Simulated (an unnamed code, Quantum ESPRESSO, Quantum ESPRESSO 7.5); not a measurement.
## Li(110), 5 layers: vacuum level and surface dipole

Wanted: work functions and the surface dipole of Li(110), 5 layers at several levels, with their cost.

Method: plane-wave DFT, PBE, GBRV ultrasoft pseudopotentials (geometry and cross-check by the unnamed code with PAW datasets; geometry under PBE), in Quantum ESPRESSO 7.5.

**Measured values to reproduce.**

“Anisotropic work function of elemental crystals” (2019, arxiv:1902.07811) quotes from earlier work for Li (polycrystalline sample, no single face): work function, loosely compared (polycrystalline sample, no single face) 2.93 eV.

### 1. The starting structure

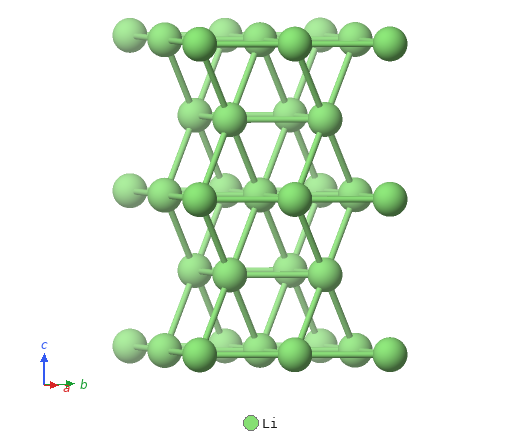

Start, viewed from the side, with the c axis up; lithium green. 2×2×1 cells are drawn. Some periodic images of atoms are drawn too.

The cell holds 5 atoms: 5 Li. Its edges and angles: a = 3.022 Å, b = 3.022 Å, c = 25.871 Å, α = 90.0°, β = 90.0°, γ = 70.5°. It derives from Li. Vacuum lies along c.

### 2. Geometry from the unnamed code

A relaxation in the unnamed code fixes the structure of this slab for the runs on it.

Contents of input.yaml:

```yaml
crystal:
  lattice:
    - [2.4678026663, -1.745, 0.0]
    - [2.4678026663, 1.745, 0.0]
    - [0.0, 0.0, 25.8712106654]
  atoms:
    - { symbol: Li, position: [0.0, 0.0, 0.3092240291] }
    - { symbol: Li, position: [0.5, 0.5, 0.4046120146] }
    - { symbol: Li, position: [0.0, 0.0, 0.5] }
    - { symbol: Li, position: [0.5, 0.5, 0.5953879854] }
    - { symbol: Li, position: [0.0, 0.0, 0.6907759709] }
kpoints:
  mp_grid: { grid: [8, 8, 1] }
hamiltonian:
  xc: pbe
scf:
  occupations: { method: fermi_dirac, width: 0.1 }
  convergence: { dr2_threshold: 1.0e-08 }
efield:
  axis: 3
  dipole_correction: true
  ramp_position: 0.97
  ramp_width: 0.04
relax:
  f_tol: 0.01
  constraints: [{ sites: [2] }]
output:
  write_potential: true
  write_density: true
  volumetric_format: npy
```

The run is started by

```
$ dft run input.yaml --threads 2 --pin off --max-ram 4096MiB --backend cpu --events-out ev --progress --plain --runs-dir out
```

Numbers of over 12 decimals in the logs are rounded to 6 here.

The log of the run:

```text
Engine: dft, x86_64-unknown-linux-gnu
Pseudopotentials: kind: paw
Pseudopotential: Li, paw, valence charge 3, recommended cutoff 420 eV (normal), Li.paw
Functional definition: PBE
  parameter kappa = 0.804
  parameter beta = 0.066725
  exchange = pbe_x(kappa = kappa, mu = beta*pi^2/3)
  correlation = pbe_c(beta = beta)
Crystal: 5 atoms, lattice volume = 222.819 Å³
Basis set: ecut = 420 eV, 4283 PW (Γ), exchange–correlation on 48×48×360 points (8 copies of the dense FFT grid, shifted against one another)
Bands: 13, of which v1, the nominal top of the filled ones, is band 8 counted from 1 (7 counted from 0)
Symmetry: 4 space group operations
k-points: 21 of 64
Non-local potential: Li, projectors of the file, l = 0: 3, l = 1: 2, l = 2: 1
PAW form: soft (Blöchl's): semilocal exchange-correlation on the pseudo side does not see the compensation charge
PAW one-centre angular grid: Li, 110 points (default); XC on 64 Gauss nodes
Initial density: superposition of atomic densities (neutral atoms: chi_scale 0, normalization atom), corrected by the library's trained network
Initial wavefunctions: pseudopotential atomic-orbital guess
Functional: x = pbe(κ = 0.804, μ = 0.219515), c = pbe(β = 0.066725)
SCF iter   1: F=—  HF=-1022.932631 eV  |F-HF|=—  |Δ(HF+E_count)|=         —  Δρ=3.87e-4  dr2=1.63e-3  ethr=1.77e-3  p=-0.000 e·Å  D=-3.01e-4 V/Å  ΔV_dip=0.01 eV  dr2_dipole=7.67e-5  V_vac-E_F(+/−)=3.20/3.20 eV  ⟨swp⟩=6.1  Hψ=1712  notcnv=0
efield: sawtooth ramp at fractional position 0.9700 (set: `efield.ramp_position`, or a place that a band, a saddle search or an elastic batch's reference lends), width 0.0400; the density the first Hamiltonian is built on has a dipole p = -0.000 e·Å; the dipole correction subtracts the counter field D = -3.01e-4 V/Å, which shifts the + side's vacuum level by +0.01 eV against the − side's; the planar-averaged density in the ramp window peaks in size at 3.4e-5 e/Å³
preconditioner: auto → LDOS  [metal: Δε(μ)=0.022 eV  Ē_g=3.626 eV  σ=0.100 eV  W_gap=0.06  n_scr=14 (ndim 8)  ℏωp=5.6 eV  f_vac=0.435  D(μ)=2.87/eV (n_scr^D=12)  β→1.0]
SCF iter   2: F=—  HF=-1022.932197 eV  |F-HF|=—  |Δ(HF+E_count)|=   4.34e-4  Δρ=1.19e-4  dr2=1.80e-4  ethr=1.08e-5  p=-0.000 e·Å  D=-3.57e-5 V/Å  ΔV_dip=0.00 eV  dr2_dipole=6.56e-10  V_vac-E_F(+/−)=3.26/3.25 eV  ⟨swp⟩=1.6  Hψ=488  notcnv=0
SCF iter   3: F=—  HF=-1022.932232 eV  |F-HF|=—  |Δ(HF+E_count)|=   3.53e-5  Δρ=4.16e-5  dr2=2.30e-5  ethr=1.20e-6  p=-0.000 e·Å  D=-1.32e-5 V/Å  ΔV_dip=0.00 eV  dr2_dipole=3.44e-8  V_vac-E_F(+/−)=3.27/3.27 eV  ⟨swp⟩=1.3  Hψ=282  notcnv=0
SCF iter   4: F=—  HF=-1022.932238 eV  |F-HF|=—  |Δ(HF+E_count)|=   6.15e-6  Δρ=1.12e-5  dr2=1.25e-6  ethr=1.53e-7  p=0.000 e·Å  D=8.44e-7 V/Å  ΔV_dip=-0.00 eV  dr2_dipole=3.43e-9  V_vac-E_F(+/−)=3.28/3.28 eV  ⟨swp⟩=1.8  Hψ=327  notcnv=0
SCF iter   5: F=—  HF=-1022.932232 eV  |F-HF|=—  |Δ(HF+E_count)|=   5.99e-6  Δρ=2.80e-6  dr2=7.14e-8  ethr=8.36e-9  p=0.000 e·Å  D=3.23e-6 V/Å  ΔV_dip=-0.00 eV  dr2_dipole=7.39e-11  V_vac-E_F(+/−)=3.28/3.28 eV  ⟨swp⟩=1.8  Hψ=320  notcnv=0
SCF iter   6: F=-1022.932232 eV  HF=-1022.932232 eV  |F-HF|=2.02e-10  |Δ(HF+E_count)|=   4.74e-8  Δρ=5.53e-7  dr2=2.45e-9  ethr=6.67e-11  p=0.000 e·Å  D=3.94e-6 V/Å  ΔV_dip=-0.00 eV  dr2_dipole=2.20e-11  V_vac-E_F(+/−)=3.29/3.29 eV  ⟨swp⟩=7.0  Hψ=1227  notcnv=0
SCF 1 converged in 6 iterations: F = -1022.932232 eV  dr2 = 2.45e-9
  greatest PAW one-centre occupation: 1.000 electrons in one spin orbital (limit 2), on the Li atom at site 4 (counted from 0), in its partial waves of l = 0
relax step   1: F+E_penalty+E_count = -1022.93223246 eV  Δ(F+E_penalty+E_count) = +0.000e0 eV  max|allowed force component| = 9.136e-2 eV/Å  Δτ_max = 0.0000 Å  (6 SCF iters, accepted)
Initial density: handed on by an earlier stage of this run
Initial wavefunctions: those handed on with the density
iter 1 solved again at ethr=1.79e-3 eV; its pass at ethr=3.10e-3 eV (dr2=2.68e-1 eV) is discarded
SCF iter   1: F=—  HF=-1022.967474 eV  |F-HF|=—  |Δ(HF+E_count)|=         —  Δρ=2.25e-3  dr2=2.44e-1  ethr=1.79e-3  p=0.000 e·Å  D=6.27e-6 V/Å  ΔV_dip=-0.00 eV  dr2_dipole=2.70e-9  V_vac-E_F(+/−)=3.35/3.35 eV  ⟨swp⟩=1.0  Hψ=1525  notcnv=0
efield: sawtooth ramp at fractional position 0.9700 (set: `efield.ramp_position`, or a place that a band, a saddle search or an elastic batch's reference lends), width 0.0400; the density the first Hamiltonian is built on has a dipole p = 0.000 e·Å; the dipole correction subtracts the counter field D = 6.27e-6 V/Å, which shifts the + side's vacuum level by -0.00 eV against the − side's; the planar-averaged density in the ramp window peaks in size at 2.6e-6 e/Å³
preconditioner: auto → LDOS  [metal: Δε(μ)=0.014 eV  Ē_g=3.725 eV  σ=0.100 eV  W_gap=0.04  n_scr=14 (ndim 8)  ℏωp=5.6 eV  f_vac=0.450  D(μ)=2.69/eV (n_scr^D=12)  β→1.0]
SCF iter   2: F=—  HF=-1022.946792 eV  |F-HF|=—  |Δ(HF+E_count)|=   2.07e-2  Δρ=8.56e-4  dr2=1.00e-2  ethr=1.62e-3  p=0.000 e·Å  D=7.11e-7 V/Å  ΔV_dip=-0.00 eV  dr2_dipole=4.45e-8  V_vac-E_F(+/−)=3.14/3.14 eV  ⟨swp⟩=1.9  Hψ=324  notcnv=0
SCF iter   3: F=—  HF=-1022.948209 eV  |F-HF|=—  |Δ(HF+E_count)|=   1.42e-3  Δρ=1.80e-4  dr2=2.67e-4  ethr=6.67e-5  p=0.000 e·Å  D=4.05e-6 V/Å  ΔV_dip=-0.00 eV  dr2_dipole=1.02e-9  V_vac-E_F(+/−)=3.20/3.20 eV  ⟨swp⟩=1.8  Hψ=321  notcnv=0  defer=1
SCF iter   4: F=—  HF=-1022.948248 eV  |F-HF|=—  |Δ(HF+E_count)|=   3.92e-5  Δρ=3.75e-5  dr2=8.72e-6  ethr=1.78e-6  p=0.000 e·Å  D=3.36e-6 V/Å  ΔV_dip=-0.00 eV  dr2_dipole=1.99e-11  V_vac-E_F(+/−)=3.21/3.21 eV  ⟨swp⟩=1.6  Hψ=291  notcnv=0  defer=1
SCF iter   5: F=—  HF=-1022.948234 eV  |F-HF|=—  |Δ(HF+E_count)|=   1.48e-5  Δρ=7.85e-6  dr2=5.95e-7  ethr=5.81e-8  p=0.000 e·Å  D=3.80e-6 V/Å  ΔV_dip=-0.00 eV  dr2_dipole=2.86e-12  V_vac-E_F(+/−)=3.22/3.22 eV  ⟨swp⟩=1.9  Hψ=333  notcnv=0  defer=1
SCF iter   6: F=—  HF=-1022.948234 eV  |F-HF|=—  |Δ(HF+E_count)|=   2.24e-7  Δρ=1.99e-6  dr2=5.59e-8  ethr=3.96e-9  p=0.000 e·Å  D=3.96e-6 V/Å  ΔV_dip=-0.00 eV  dr2_dipole=1.41e-13  V_vac-E_F(+/−)=3.22/3.22 eV  ⟨swp⟩=1.8  Hψ=314  notcnv=0  defer=1
SCF iter   7: F=-1022.948234 eV  HF=-1022.948234 eV  |F-HF|=1.22e-9  |Δ(HF+E_count)|=   2.37e-8  Δρ=5.05e-7  dr2=4.75e-9  ethr=6.67e-11  p=0.000 e·Å  D=3.96e-6 V/Å  ΔV_dip=-0.00 eV  dr2_dipole=1.89e-13  V_vac-E_F(+/−)=3.22/3.22 eV  ⟨swp⟩=6.7  Hψ=1189  notcnv=0
SCF 2 converged in 7 iterations: F = -1022.948234 eV  dr2 = 4.75e-9
  greatest PAW one-centre occupation: 1.000 electrons in one spin orbital (limit 2), on the Li atom at site 0 (counted from 0), in its partial waves of l = 0
relax step   2: F+E_penalty+E_count = -1022.94823391 eV  Δ(F+E_penalty+E_count) = -1.600e-2 eV  max|allowed force component| = 1.879e-2 eV/Å  Δτ_max = 0.1607 Å  (7 SCF iters, accepted)
iter 1 solved again at ethr=8.31e-4 eV; its pass at ethr=3.10e-3 eV (dr2=1.25e-1 eV) is discarded
SCF iter   1: F=—  HF=-1022.955026 eV  |F-HF|=—  |Δ(HF+E_count)|=         —  Δρ=1.20e-3  dr2=1.06e-1  ethr=8.31e-4  p=0.000 e·Å  D=3.48e-6 V/Å  ΔV_dip=-0.00 eV  dr2_dipole=4.71e-11  V_vac-E_F(+/−)=3.25/3.25 eV  ⟨swp⟩=1.0  Hψ=1369  notcnv=0
efield: sawtooth ramp at fractional position 0.9700 (set: `efield.ramp_position`, or a place that a band, a saddle search or an elastic batch's reference lends), width 0.0400; the density the first Hamiltonian is built on has a dipole p = 0.000 e·Å; the dipole correction subtracts the counter field D = 3.48e-6 V/Å, which shifts the + side's vacuum level by -0.00 eV against the − side's; the planar-averaged density in the ramp window peaks in size at 1.9e-6 e/Å³
preconditioner: auto → LDOS  [metal: Δε(μ)=0.051 eV  Ē_g=3.709 eV  σ=0.100 eV  W_gap=0.13  n_scr=14 (ndim 8)  ℏωp=5.6 eV  f_vac=0.453  D(μ)=2.73/eV (n_scr^D=12)  β→1.0]
SCF iter   2: F=—  HF=-1022.949189 eV  |F-HF|=—  |Δ(HF+E_count)|=   5.84e-3  Δρ=3.89e-4  dr2=2.16e-3  ethr=7.04e-4  p=-0.000 e·Å  D=-1.97e-6 V/Å  ΔV_dip=0.00 eV  dr2_dipole=5.42e-8  V_vac-E_F(+/−)=3.16/3.16 eV  ⟨swp⟩=1.3  Hψ=286  notcnv=0
SCF iter   3: F=—  HF=-1022.949387 eV  |F-HF|=—  |Δ(HF+E_count)|=   1.98e-4  Δρ=9.28e-5  dr2=1.17e-4  ethr=1.44e-5  p=0.000 e·Å  D=1.32e-6 V/Å  ΔV_dip=-0.00 eV  dr2_dipole=3.27e-9  V_vac-E_F(+/−)=3.19/3.19 eV  ⟨swp⟩=1.3  Hψ=289  notcnv=0
SCF iter   4: F=—  HF=-1022.949396 eV  |F-HF|=—  |Δ(HF+E_count)|=   8.84e-6  Δρ=2.28e-5  dr2=4.92e-6  ethr=7.80e-7  p=0.000 e·Å  D=2.80e-6 V/Å  ΔV_dip=-0.00 eV  dr2_dipole=4.03e-11  V_vac-E_F(+/−)=3.20/3.20 eV  ⟨swp⟩=1.1  Hψ=274  notcnv=0
SCF iter   5: F=—  HF=-1022.949403 eV  |F-HF|=—  |Δ(HF+E_count)|=   6.79e-6  Δρ=5.25e-6  dr2=4.14e-7  ethr=3.28e-8  p=0.000 e·Å  D=2.94e-6 V/Å  ΔV_dip=-0.00 eV  dr2_dipole=1.06e-11  V_vac-E_F(+/−)=3.20/3.20 eV  ⟨swp⟩=1.9  Hψ=322  notcnv=0
SCF iter   6: F=—  HF=-1022.949403 eV  |F-HF|=—  |Δ(HF+E_count)|=   1.46e-7  Δρ=1.35e-6  dr2=1.96e-8  ethr=2.76e-9  p=0.000 e·Å  D=3.15e-6 V/Å  ΔV_dip=-0.00 eV  dr2_dipole=9.30e-13  V_vac-E_F(+/−)=3.21/3.21 eV  ⟨swp⟩=1.7  Hψ=308  notcnv=0
SCF iter   7: F=-1022.949403 eV  HF=-1022.949403 eV  |F-HF|=2.52e-10  |Δ(HF+E_count)|=   1.03e-8  Δρ=2.75e-7  dr2=4.82e-10  ethr=6.67e-11  p=0.000 e·Å  D=3.19e-6 V/Å  ΔV_dip=-0.00 eV  dr2_dipole=3.21e-14  V_vac-E_F(+/−)=3.21/3.21 eV  ⟨swp⟩=6.7  Hψ=1184  notcnv=0
SCF 3 converged in 7 iterations: F = -1022.949403 eV  dr2 = 4.82e-10
relax step   3: F+E_penalty+E_count = -1022.94940296 eV  Δ(F+E_penalty+E_count) = -1.169e-3 eV  max|allowed force component| = 3.527e-3 eV/Å  Δτ_max = 0.0713 Å  (7 SCF iters, accepted)
NSCF: frozen V_eff on 21 k-points
the band table was solved once a step of the walk had ended and its energy, with any forces and stress, was formed, with the checks that follow a solve (1998 applications of the Hamiltonian). They found nothing against the state; the energy, forces and stress were not computed again (output.eigenvalues in the input reference)
WARN: The output density's exchange-correlation potential varies sharply where the density is thin. Do not read a vacuum level from v_tot or v_xc, or from such a field of the output density. On a cell that repeats whose density bears no net charge and no dipole along the vacuum's axis use v_es (v_loc + v_h of the components); under efield.dipole_correction with no amplitude use v_es + v_field, which holds any externa [...]
SCF converged after 7 iterations
Free energy (F): -1022.949403 eV
Harris-Foulkes:  -1022.949403 eV  (|F-HF|=2.52e-10)
Internal energy: -1022.857669 eV  (E = F + TS)
E sigma→0 (E₀):  -1022.903536 eV
Entropy (-TS):   -0.091734 eV (-18.347 meV/atom)
Fermi energy:    -1.167483 eV
Dipole field:    D = 0.000003 V/Å  (p = 0.000004 e·Å, saw-weighted, corrected)
Work function:   Φ+ = 3.2054 eV   Φ− = 3.2056 eV
Levels:          The Fermi level and band energies are counted from a zero that moves with the ramp; work functions are not
--- Per-component energies (eV) ---
  E_band       = -491.052821
  E_kinetic    = 105.334281
  E_local      = -3744.049293  (includes V_loc(G=0)·N_el)
  E_nonlocal   = -166.272478
  E_hartree    = 1720.482825
  E_xc         = -49.659030
  E_vxc        = -63.899009  (∫ρ·V_xc dr)
  E_paw        = -105.023783  (= ΣΔE_a)
  E_vpaw       = -63.133153  (= ΣTr[D̂ρ^β])
  E_aug_tail   = 0.000075  (compensation charges beyond the density's cutoff)
  E_efield     = 0.000000  (sawtooth field / dipole correction)
  E_vefield    = -0.000011  (∫n·V_field dr)
  E_ewald      = 1216.329735
  E_smearing   = -0.091734  (= −TS)
  E_closure    = 0.000000  (closes the sum)
  Σ components = -1022.949403   (vs F -1022.949403, Δ=0.00e0)
--- Forces (eV/Å), atoms counted from 1 ---
  atom   1  Li     0.00000000     0.00000000    -0.00040603
  atom   2  Li     0.00000000     0.00000000    -0.00352695
  atom   3  Li     0.00000000     0.00000000     0.00000098
  atom   4  Li     0.00000000     0.00000000     0.00352590
  atom   5  Li     0.00000000     0.00000000     0.00040615
  max |Σ_I F_I| component: 4.89e-8 eV/Å
--- Band table (eV; the first three rows and the last of 21) ---
  k-point 0: bands = [... 4 lower, -47.6709, -4.5995, -4.2065, -3.4301, -2.3935, -1.3201, -0.7298, 1.6141, ... 1 higher]
  k-point 1: bands = [... 4 lower, -47.6702, -4.3837, -3.9911, -3.2124, -2.1672, -1.0680, -0.4450, 1.8706, ... 1 higher]
  k-point 2: bands = [... 4 lower, -47.6689, -3.7357, -3.3486, -2.5724, -1.5189, -0.3566, 0.4072, 2.4094, ... 1 higher]
  k-point 20: bands = [... 4 lower, -47.6594, -0.8844, -0.4270, 0.5368, 1.8818, 1.9639, 2.1904, 2.6951, ... 1 higher]
--- Relaxed structure (3 steps of the walk, 3 accepted, 0 SCFs on fresh bases) ---
  F+E_penalty+E_count = -1022.94940296 eV   max|allowed force component| = 3.527e-3 eV/Å
  atoms:
    - { symbol: Li, position: [0.0, 0.0, 0.318191] }
    - { symbol: Li, position: [0.5, 0.5, 0.407595] }
    - { symbol: Li, position: [0.0, 0.0, 0.5] }
    - { symbol: Li, position: [0.5, 0.5, 0.592405] }
    - { symbol: Li, position: [0.0, 0.0, 0.681809] }
```

Elapsed: 4.8 s, on 2 threads of Intel Xeon Platinum 8559C (Emerald Rapids), shared host; peak memory 0.45 GiB.

Relaxation path:

```csv
step,energy less that of the first step (eV),largest force component (eV/Å)
1,0.0000,0.0914
2,-0.0160,0.0188
3,-0.0172,0.0035
```

Forces are held to the 4 operations that the run works with; a distortion that breaks them can't arise in this run.

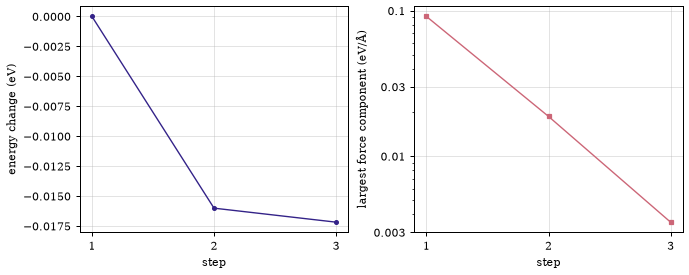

Energy and largest force along the relaxation.

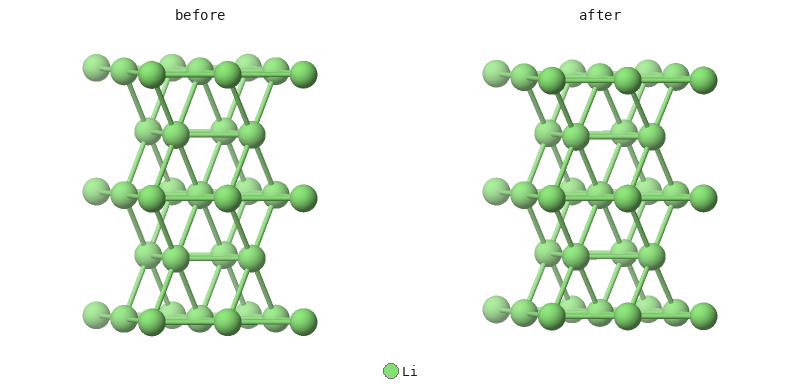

Before and after, at one scale.

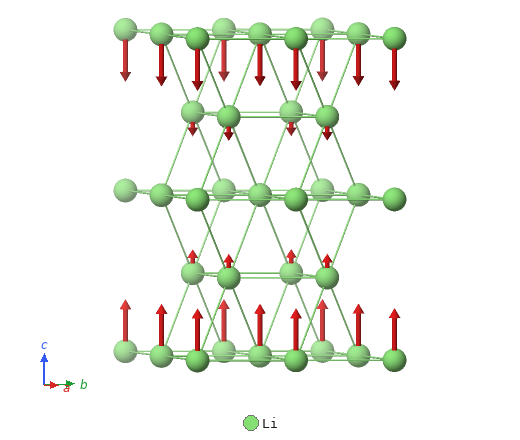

Displacements in the relaxation, exaggerated; the longest in the cell stands for 0.23 Å. 2×2×1 cells are drawn. Some periodic images of atoms are drawn too.

The atoms that moved most (Å):

```csv
atom,dx,dy,dz,length
Li1,0.000,0.000,0.232,0.232
Li5,0.000,0.000,-0.232,0.232
Li2,0.000,0.000,0.077,0.077
Li4,0.000,0.000,-0.077,0.077
```

Final coordinates:

```xyz
5
Lattice="2.4678 -1.7450 0.0000 2.4678 1.7450 0.0000 0.0000 0.0000 25.8712" Properties=species:S:1:pos:R:3
Li    0.0000    0.0000    8.2320
Li    2.4678    0.0000   10.5450
Li    0.0000    0.0000   12.9356
Li    2.4678    0.0000   15.3262
Li    0.0000    0.0000   17.6392
```

The relaxation lowers the energy by 3 meV an atom. Held were the atoms numbered 3; the forces quoted are those on the free ones.

Read from the output:

```
free energy                     : -1022.9494 eV
energy at zero smearing         : -1022.9035 eV
smearing term TS                : 0.09173 eV
Fermi energy                    : -1.167 eV
symmetry operations             : 4
work function of the upper face : 3.205 eV
work function of the lower face : 3.206 eV
dipole along the normal         : 3.65e-6 e·Å
```

(Continued in part 2 of 5.)

[Logs are printed without paths, hosts, clocks, repeated set-up lines and the standing remarks that a program may print on its own settings, such as how far it seeks lower states.]

[Hosts, paths, dates, database ids (printed as entryN), source tags and the programs' standing remarks are cut or masked in the printed files.]

[Maps of the electrostatic potential energy from the unnamed code leave out the sawtooth potential of an applied field or a dipole correction, so their vacuum need not be flat; planar profiles and work functions include it.]
